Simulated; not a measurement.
**LiHg (Pm-3m): electron–phonon couplings under several functionals**

Aim: see how the functional changes the couplings of LiHg (Pm-3m) at the wavevectors of a 2×2×2 supercell.

Program: an electronic-structure code. Level of theory: DFT PBEsol, scalar-relativistic, plane waves, PAW, in the first sound run; inputs show where later runs differ. Results are calculated unless marked as measured.

**1. Set-up**

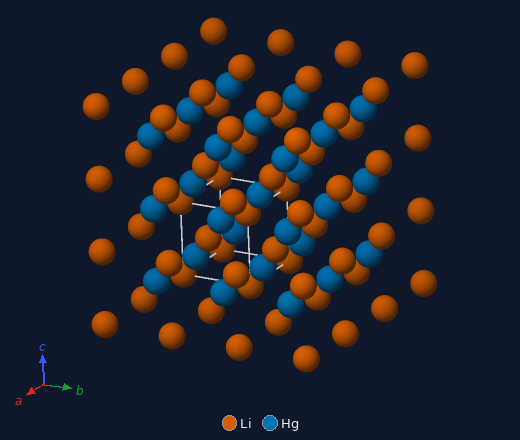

The cell as given, slightly off an axis (lithium orange, mercury blue). 3×3×3 cells are drawn. Some periodic images of atoms are drawn too.

**2. Relaxing cell and atoms**

Lattice constant and positions set the bands and the force constants, so the cell is relaxed first.

Contents of input.yaml:

```yaml
crystal:
  lattice:
    - [3.287, 0.0, 0.0]
    - [0.0, 3.287, 0.0]
    - [0.0, 0.0, 3.287]
  atoms:
    - { symbol: Li, position: [0.0, 0.0, 0.0] }
    - { symbol: Hg, position: [0.5, 0.5, 0.5] }
kpoints:
  mp_grid: { grid: [10, 10, 10] }
hamiltonian:
  xc: pbesol
scf:
  occupations: { method: gaussian, width: 0.1 }
output:
  forces: true
  stress: true
  eigenvalues: true
  write_density: true
  write_potential: true
  elf: true
  volumetric_format: npy
relax:
  adjacent_minimum: "off"
  f_tol: 0.005
  max_steps: 80
  cell: { stress_tol: 0.05 }
```

Command:

```bash
dft run input.yaml --threads 8 --pin off --max-ram 20480MiB --backend cpu --events-out ev --progress --plain --runs-dir out
```

Numbers of over 12 decimals in the logs are rounded to 6 here.

Log:

```text
[the first part of the log is left out]
  E_xc         = -230.690937
  E_vxc        = -276.971631  (∫ρ·V_xc dr)
  E_paw        = -9819.467395  (= ΣΔE_a)
  E_vpaw       = -454.605339  (= ΣTr[D̂ρ^β])
  E_aug_tail   = 0.000883  (compensation charges beyond the density's cutoff)
  E_ewald      = -2782.073771
  E_core_change = 0.328651  (= ΣΔE_core)
  E_smearing   = -0.002173  (= −TS)
  E_closure    = 0.000000  (closes the sum)
  Σ components = -13871.879983   (vs F -13871.879983, Δ=0.00e0)
--- Forces (eV/Å), atoms counted from 1 ---
  atom   1  Li    -0.00000000     0.00000000     0.00000000
  atom   2  Hg    -0.00000000    -0.00000000     0.00000000
  max |Σ_I F_I| component: 1.47e-29 eV/Å
--- Stress (GPa, compression-positive) ---
       -0.042482       0.000000       0.000000
        0.000000      -0.042482       0.000000
        0.000000       0.000000      -0.042482
  P = ⅓ Tr σ = -0.0425 GPa (-0.425 kbar)
--- Band table (eV; the first three rows and the last of 56) ---
  k-point 0: bands = ["-103.8538", "-52.2123", "-52.2123", "-52.2123", "-34.0213", "3.1437", "3.5346", "3.5346", "4.8188", "4.8188", "4.8188", "16.7966", "16.7966", "16.7966", "22.0344", "22.0344"]
  k-point 1: bands = ["-103.8537", "-52.2139", "-52.2122", "-52.2122", "-34.0209", "3.2610", "3.5472", "3.6265", "4.7708", "4.7708", "4.8230", "15.8148", "17.0151", "17.0151", "21.9964", "22.6443"]
  k-point 2: bands = ["-103.8537", "-52.2180", "-52.2119", "-52.2119", "-34.0199", "3.4133", "3.5804", "4.0863", "4.6487", "4.6487", "4.8339", "13.9169", "17.6467", "17.6467", "21.8901", "22.7561"]
  k-point 55: bands = ["-103.8528", "-52.2261", "-52.2261", "-52.2261", "-34.0103", "3.6545", "3.6545", "3.6545", "5.3176", "5.3176", "12.8671", "13.9940", "13.9940", "13.9940", "16.8814", "16.8814"]
--- Relaxed structure (3 steps of the walk, 3 accepted, 1 SCFs on fresh bases) ---
  F+E_penalty+E_count = -13871.87998316 eV   max|allowed force component| = 7.359e-30 eV/Å   (the final SCF, on the basis selected at the relaxed cell)
  cell:  # Å, volume = 34.3986 Å³
    - [3.252223, 0, 0]
    - [0.0, 3.252223, 0]
    - [0, 0, 3.252223]
  atoms:
    - { symbol: Li, position: [0, 0, 0] }
    - { symbol: Hg, position: [0.5, 0.5, 0.5] }
```

Run time: 1.4 s. Hardware: 8 threads of Arm Neoverse V2, shared host; peak memory 0.35 GiB.

The steps of the relaxation:

```csv
step,energy less that of the first step (eV),largest force component (eV/Å),pressure (GPa),volume (Å³)
1,0.0000,0.0000,-1.25,35.51
2,-0.0043,0.0000,0.55,33.93
3,-0.0049,0.0000,-0.04,34.40
4,-0.0047,0.0000,-0.04,34.40
```

The log counts 1 steps on a newly chosen plane-wave basis, not all of them marked here; energy and pressure can jump at such steps.

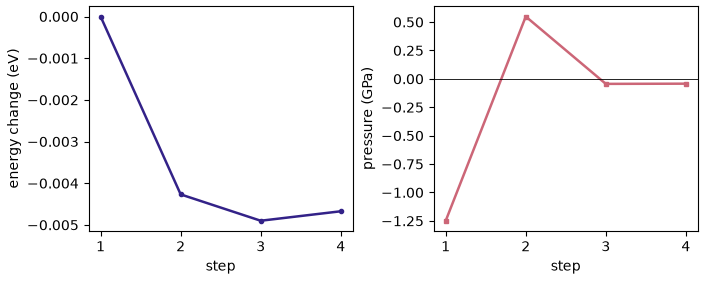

Energy and pressure along the relaxation.

```csv
"conventional cell, symmetrised",before,after,change
a (Å),3.287,3.252,-1.1 %
b (Å),3.287,3.252,-1.1 %
c (Å),3.287,3.252,-1.1 %
volume (Å³/atom),17.76,17.20,-3.1 %
```

Final coordinates:

```xyz
2
Lattice="3.2522 0.0000 0.0000 0.0000 3.2522 0.0000 0.0000 0.0000 3.2522" Properties=species:S:1:pos:R:3 pbc="T T T"
Li    0.0000    0.0000    0.0000
Hg    1.6261    1.6261    1.6261
```

This step gave:

```yaml
pressure: -0.04248 GPa
volume_per_atom: 17.20 Å³
metallic_on_mesh: yes
gap_on_the_k_mesh: 0 eV
```

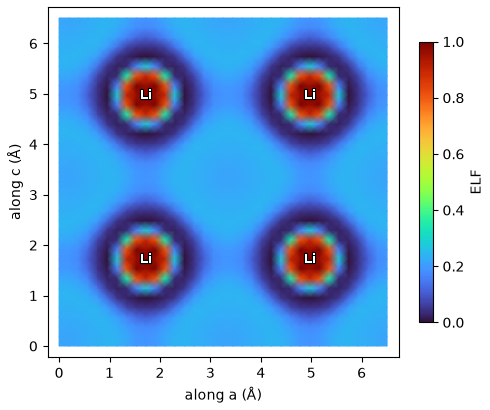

ELF in the ac plane at fractional y = 0.000, with atoms of Li within 0.2 Å of it. It is the smooth field of the valence electrons, not physical close to the nuclei. The map starts off the cell's origin, so that atoms lie inside it.

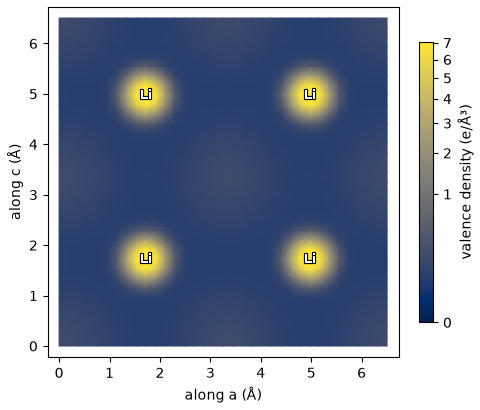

Valence density in the ac plane at fractional y = 0.000, with atoms of Li within 0.2 Å of it. It is the smooth field of the valence electrons, not physical close to the nuclei. The map starts off the cell's origin, so that atoms lie inside it. The colour scale is stretched toward low values.

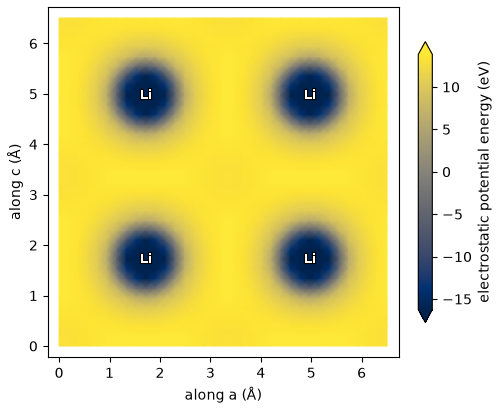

Electrostatic potential energy in the ac plane at fractional y = 0.000, with atoms of Li within 0.2 Å of it. With pseudopotentials it is smooth inside the atoms' cores, unlike the true potential. The map starts off the cell's origin, so that atoms lie inside it.

The largest force is now zero by symmetry and the largest stress component 0.042 GPa, small enough for phonons.

**3. Couplings from displaced supercells: Gaussian smearing of 0.3 eV**

Displaced supercells give the couplings at their own wavevectors under any functional, without linear response.

Contents of input.yaml:

```yaml
crystal:
  lattice:
    - [3.2522227222, 0.0, 0.0]
    - [0.0, 3.2522227222, 0.0]
    - [0.0, 0.0, 3.2522227222]
  atoms:
    - { symbol: Li, position: [0.0, 0.0, 0.0] }
    - { symbol: Hg, position: [0.5, 0.5, 0.5] }
kpoints:
  mp_grid: { grid: [8, 8, 8] }
hamiltonian:
  xc: pbesol
scf:
  occupations: { method: gaussian, width: 0.3 }
output:
  eigenvalues: true
phonons:
  method: fd
  supercell: [2, 2, 2]
  temperatures: { t_max: 1000, t_step: 50 }
  qpath:
    path:
      - [[0.0, 0.0, 0.0], [0.0, 0.5, 0.0], [0.5, 0.5, 0.0], [0.0, 0.0, 0.0], [0.5, 0.5, 0.5], [0.0, 0.5, 0.0]]
      - [[0.5, 0.5, 0.5], [0.5, 0.5, 0.0]]
    npoints: 10
  commensurate_couplings: { mesh: [16, 16, 16] }
```

Log:

```text
[...]
Crystal: 16 atoms, lattice volume = 275.189 Å³
Basis set: ecut = 420 eV, 5449 PW (Γ), exchange–correlation on 90×90×90 points (8 copies of the dense FFT grid, shifted against one another)
Bands: 128, of which v1, the nominal top of the filled ones, is band 92 counted from 1 (91 counted from 0)
Symmetry: 384 space group operations
k-points: 10 of 64
[...]
SCF iter   1: F=—  HF=-110974.924315 eV  |F-HF|=—  |Δ(HF+E_count)|=         —  Δρ=9.05e-8  dr2=1.23e-11  ethr=1.00e-12  ⟨swp⟩=3.0  Hψ=3171  notcnv=0  defer=1
[...]
SCF iter   2: F=-110974.924315 eV  HF=-110974.924315 eV  |F-HF|=2.91e-11  |Δ(HF+E_count)|=  2.91e-11  Δρ=4.91e-8  dr2=4.97e-12  ethr=1.00e-12  ⟨swp⟩=7.2  Hψ=3715  notcnv=0
SCF 1 converged in 2 iterations: F = -110974.924315 eV  dr2 = 4.97e-12
[...]
Crystal: 2 atoms, lattice volume = 34.399 Å³
Basis set: ecut = 420 eV, 691 PW (Γ), exchange–correlation on 48×48×48 points (8 copies of the dense FFT grid, shifted against one another)
Bands: 16, of which v1, the nominal top of the filled ones, is band 12 counted from 1 (11 counted from 0)
Symmetry: 48 space group operations
k-points: 35 of 512
[...]
SCF iter   1: F=—  HF=-13871.866779 eV  |F-HF|=—  |Δ(HF+E_count)|=         —  Δρ=2.97e-3  dr2=2.85e-3  ethr=1.77e-3  ⟨swp⟩=4.7  Hψ=2446  notcnv=0
[...]
SCF iter   7: F=-13871.865539 eV  HF=-13871.865539 eV  |F-HF|=3.64e-12  |Δ(HF+E_count)|=  5.91e-10  Δρ=1.26e-7  dr2=1.90e-12  ethr=1.00e-12  ⟨swp⟩=1.9  Hψ=1554  notcnv=0
SCF 2 converged in 7 iterations: F = -13871.865539 eV  dr2 = 1.90e-12
[...]
NSCF: frozen V_eff on 165 k-points
phonons: the bands overlap, so this run is a metal and interpolates without the dipole-dipole term. If the crystal is really an insulator or semiconductor, its LO-TO splitting is missing
Symmetry: 6 space group operations
k-points: 13 of 64 (time reversal used)
iter 1 solved again at ethr=9.08e-9 eV; its pass at ethr=3.10e-3 eV (dr2=1.67e-5 eV) is discarded
[...]
SCF iter   7: F=-110974.924308 eV  HF=-110974.924308 eV  |F-HF|=2.91e-11  |Δ(HF+E_count)|=  1.46e-11  Δρ=3.37e-8  dr2=4.98e-12  ethr=1.00e-12  ⟨swp⟩=4.2  Hψ=6129  notcnv=0
SCF 3 converged in 7 iterations: F = -110974.924308 eV  dr2 = 4.98e-12
[...]
Symmetry: 4 space group operations
k-points: 21 of 64 (time reversal used)
[...]
SCF iter   8: F=-110974.924307 eV  HF=-110974.924307 eV  |F-HF|=2.91e-11  |Δ(HF+E_count)|=  1.46e-11  Δρ=1.85e-8  dr2=1.86e-12  ethr=1.00e-12  ⟨swp⟩=4.0  Hψ=7765  notcnv=0
SCF 4 converged in 8 iterations: F = -110974.924307 eV  dr2 = 1.86e-12
[...]
SCF converged after 2 iterations
Free energy (F): -110974.924315 eV
[...]
Internal energy: -110974.612050 eV  (E = F + TS)
E sigma→0 (E₀):  -110974.768183 eV
Entropy (-TS):   -0.312265 eV (-19.517 meV/atom)
Fermi energy:    11.441310 eV
[...]
--- Band table (eV; the first three rows and the last of 10) ---
  k-point 0: bands = [... 88 lower, 9.8416, 9.8416, 10.4191, 10.4191, 10.4191, 10.4191, 10.4191, 10.4191, ... 32 higher]
  k-point 1: bands = [... 88 lower, 9.9869, 10.2110, 10.2110, 10.4993, 10.7920, 10.7920, 11.5235, 12.5659, ... 32 higher]
  k-point 2: bands = [... 88 lower, 9.7148, 9.7148, 10.4875, 10.4875, 11.7800, 11.7800, 11.7800, 11.7800, ... 32 higher]
  k-point 9: bands = [... 88 lower, 14.3075, 14.3075, 14.3075, 14.3075, 14.3075, 14.3075, 14.3075, 14.3075, ... 32 higher]
--- Phonons: 2 displaced members + reference (amplitude 0.0025 Å, Σ member SCF iterations 15) ---
  symmetry images taken by strict's conditions (phonons.symmetry_images: auto; settled by the electron–phonon couplings asked for (phonons.commensurate_couplings))
  ASR residual: 7.690e-4 → 0.000e0 eV/Å²; symmetrization residual: 6.080e-5 eV/Å²
  largest component of a force at the reference: 2.8e-28 eV/Å
  ASR residual per site (eV/Å²): 2.26e-4 7.69e-4
  Γ frequencies (cm⁻¹): 0.00 0.00 0.00 279.66 279.66 279.66
  density of states and harmonic sums: on the 20×20×20 q-mesh, interpolated from the force constants of a 2×2×2 supercell (no non-analytic term)
  largest difference from the sums on the solved wave vectors: F 1.04e-1 eV, S 1.36e-4 and C_V 3.23e-5 eV/K
  zero-point energy: 0.065428 eV/cell   skipped modes (ω ≤ 0): 3   left out of the sums: 6.25e-5 of the cell's modes: C_V's classical limit lies that fraction below 3 k_B per atom; for a crystal, a wire or a layer, F and S can be off by more, and a phonons.interpolated_qmesh denser along its periods is the remedy for the sampling
--- Electron–phonon couplings at the supercell's wavevectors ---
  state of the undisplaced supercell: not shown to be the lowest
  width 0.196 eV: 0.5553 states/eV per spin and cell of the deck; 1.0 effective pairs of levels carry the sum of the wavevector with the fewest (too few for a mean over the Fermi surface: type a denser kpoints.mp_grid, or phonons.commensurate_couplings.mesh where the run serves it)
[...]
the sum of the mean-square elements of a wavevector's modes changes by up to 37428763751 % from one width to the next
  largest symmetry spillage (the part of a state that a symmetry operation carries out of the states read, times the state's relative weight): 2.2e-15; largest part of a state at the Fermi level at other wavevectors: 1.6e-15; largest part that the displaced supercells' bands leave out of one (if empty, times its weight): 5.9e-7; largest element of a rigid motion over the largest of one site's: 3.5e-15
--- Electron–phonon couplings at the supercell's wavevectors, on the mesh [16, 16, 16] ---
  state of the deck's cell: not shown to be the lowest (behind its own solve no lower one is searched for)
  the Fermi level of this mesh's own levels, counted from the SCF's: 0.0892 eV
[...]
```

Wall time 16 s (8 threads); peak memory 1.8 GiB; 1.8 min of CPU time.

Numbers from this step:

* zero point energy: 0.06543 eV/cell
* share of imaginary modes in the plain interpolation between solved wavevectors: 0
* highest frequency, solved or plainly interpolated: 324.1 cm⁻¹
* Debye temperature (second moment): 404 K

At the supercell's wavevectors; few wavevectors, no converged lambda. Couplings at the supercell's wavevectors:

```csv
channel,q1,q2,q3,star,mode,omega (meV),"lambda, width 0.196 eV","lambda, width 0.393 eV","<D²> (eV/Å)², width 0.196 eV","<D²> (eV/Å)², width 0.393 eV"
1,0,0,0,1,4,34.67,3.62e-13,6.66e-5,2.94e-13,1.10e-4
1,0,0,0,1,5,34.67,3.62e-13,6.66e-5,2.94e-13,1.10e-4
1,0,0,0,1,6,34.67,3.62e-13,6.66e-5,2.94e-13,1.10e-4
1,0,0,0.5,3,1,6.571,1.32e-4,0.01823,3.70e-4,0.08232
1,0,0,0.5,3,2,6.571,1.32e-4,0.01823,3.70e-4,0.08232
1,0,0,0.5,3,3,7.766,0.8029,0.3887,3.147,2.452
1,0,0,0.5,3,4,37.09,6.19e-4,0.003797,0.001915,0.01891
1,0,0,0.5,3,5,37.09,6.19e-4,0.003797,0.001915,0.01891
1,0,0,0.5,3,6,37.93,0.4532,0.2024,1.466,1.054
1,0,0.5,0.5,3,1,4.613,0.7833,0.3058,0.5898,0.3992
1,0,0.5,0.5,3,2,4.613,0.7833,0.3058,0.5898,0.3992
1,0,0.5,0.5,3,3,7.031,3.03e-11,5.03e-4,1.00e-10,0.002885
1,0,0.5,0.5,3,4,34.28,0.03646,0.07511,0.09923,0.3545
1,0,0.5,0.5,3,5,39.75,0.03097,0.0185,0.1169,0.1211
1,0,0.5,0.5,3,6,39.75,0.03097,0.0185,0.1169,0.1211
1,0.5,0.5,0.5,1,1,7.85,1.01,0.4315,2.186,2.179
1,0.5,0.5,0.5,1,2,7.85,1.01,0.4315,2.186,2.179
1,0.5,0.5,0.5,1,3,7.85,1.01,0.4315,2.186,2.179
1,0.5,0.5,0.5,1,4,40.18,0.1061,0.0445,0.208,0.2036
1,0.5,0.5,0.5,1,5,40.18,0.1061,0.0445,0.208,0.2036
1,0.5,0.5,0.5,1,6,40.18,0.1061,0.0445,0.208,0.2036
```

At the supercell's wavevectors; few wavevectors, no converged lambda. The same on a denser k mesh:

```csv
channel,q1,q2,q3,star,mode,omega (meV),"lambda, width 0.196 eV","lambda, width 0.393 eV","<D²> (eV/Å)², width 0.196 eV","<D²> (eV/Å)², width 0.393 eV"
1,0,0,0,1,4,34.67,5.29e-6,0.003092,5.56e-6,0.006106
1,0,0,0,1,5,34.67,5.29e-6,0.003092,5.56e-6,0.006106
1,0,0,0,1,6,34.67,5.29e-6,0.003092,5.56e-6,0.006106
1,0,0,0.5,3,1,6.571,0.04102,0.07076,0.2883,0.4805
1,0,0,0.5,3,2,6.571,0.04102,0.07076,0.2883,0.4805
1,0,0,0.5,3,3,7.766,0.3148,0.2292,3.09,2.174
1,0,0,0.5,3,4,37.09,0.002969,0.00677,0.023,0.05069
1,0,0,0.5,3,5,37.09,0.002969,0.00677,0.023,0.05069
1,0,0,0.5,3,6,37.93,0.1935,0.1189,1.568,0.9305
1,0,0.5,0.5,3,1,4.613,0.2346,0.1627,0.3064,0.3425
1,0,0.5,0.5,3,2,4.613,0.2346,0.1627,0.3064,0.3425
1,0,0.5,0.5,3,3,7.031,0.02672,0.02349,0.1533,0.2173
1,0,0.5,0.5,3,4,34.28,0.03076,0.04284,0.1452,0.326
1,0,0.5,0.5,3,5,39.75,0.02225,0.01602,0.1457,0.1691
1,0,0.5,0.5,3,6,39.75,0.02225,0.01602,0.1457,0.1691
1,0.5,0.5,0.5,1,1,7.85,0.187,0.2242,2.112,2.065
1,0.5,0.5,0.5,1,2,7.85,0.187,0.2242,2.112,2.065
1,0.5,0.5,0.5,1,3,7.85,0.187,0.2242,2.112,2.065
1,0.5,0.5,0.5,1,4,40.18,0.02023,0.0245,0.2071,0.2045
1,0.5,0.5,0.5,1,5,40.18,0.02023,0.0245,0.2071,0.2045
1,0.5,0.5,0.5,1,6,40.18,0.02023,0.0245,0.2071,0.2045
```

Among the solved wavevectors the lowest mode, translations apart, is 37.2 cm⁻¹, so these are real on this k mesh.

(Part 1 of 2 ends here.)

[Logs are printed without paths, hosts, clocks, repeated set-up lines and the standing remarks that a program may print on its own settings, such as how far it seeks lower states.]

[Hosts, paths, dates, database ids (printed as entryN), source tags and the programs' standing remarks are cut or masked in the printed files.]
